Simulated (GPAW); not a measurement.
SnP (I4mm), P K edge of atom 2, with 1 Sn at 2.55 Å and 4 Sn at 2.74 Å (distorted square pyramidal, site symmetry 4mm). Method: GPAW, LDA, excited-electron core hole (neutral cell), 12-atom cell with 6.8 Å between holes, 6×6×5 k points, dipole transitions, Gaussian full width 0.9 eV up to 4 eV, rising linearly to 3.5 eV at 25 eV.

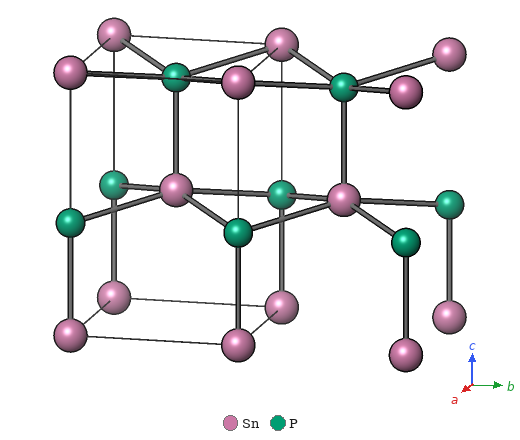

The structure (tin pink, phosphorus teal). 1×2×1 conventional cells are drawn. Some periodic images of atoms are drawn too.

```xyz
2
Lattice="-1.9155 1.9155 2.9815 1.9155 -1.9155 2.9815 1.9155 1.9155 -2.9815" Properties=species:S:1:pos:R:3 pbc="T T T"
Sn    0.0000    0.0000    0.0000
P     0.0000    0.0000    2.5522
```

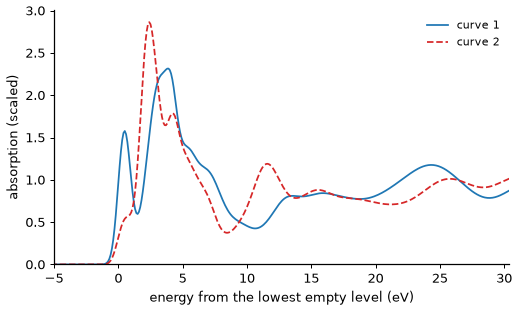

Energy from the lowest empty level; a common scale on which the isotropic spectrum has a mean of 1 over the first 20 eV.

The curves are for the electric vector along different Cartesian axes of the cell as given, averaged over the symmetry-equivalent atoms. Which is which?

Curve 1: along x (⊥ c) (the other in-plane axis gives the same curve within 3 %), main maxima 0.5 eV (1.58), 3.9 eV (2.31) and 15.9 eV (0.84). Curve 2: along z (c), main maxima 2.4 eV (2.86), 4.2 eV (1.79) and 11.6 eV (1.19). A K edge sees empty p states on the absorber. Each direction probes the empty orbitals that point along it. The primitive cell holds an odd number of electrons, so a spin-paired run has to come out metallic; that is right for a metal, but some such compounds are magnetic or distorted insulators. The structure is a published determination, not relaxed.

Run times and hardware (GPAW, LDA, SnP, cutoff 430 eV), all on 4 MPI ranks of Arm Neoverse V2, shared host:

| run | atoms | k-mesh | spectrum's k-mesh | empty bands | core hole | wall time |
| --- | --- | --- | --- | --- | --- | --- |
| SCF | 2 | 9×9×9 | – | – | – | 5 s |
| core-level spectrum | 12 | 5×5×4 | 6×6×5 | 159 | XCH | 10 min |

[Banner, clock and machine lines of the logs are left out without a mark of their own.]

[Logs are printed without paths, hosts, clocks, repeated set-up lines and the standing remarks that a program may print on its own settings, such as how far it seeks lower states.]

[Hosts, paths, dates, database ids (printed as entryN), source tags and the programs' standing remarks are cut or masked in the printed files.]

[Lists of maxima count a maximum above −3 eV only where it reaches 4 % of the highest in the window and stands out from its surroundings by 2 % of it (1.5 % where it reaches 55 %); shoulders and weaker maxima are passed over, and of the rest the first, up to two pre-edge ones and the few strongest are named.]
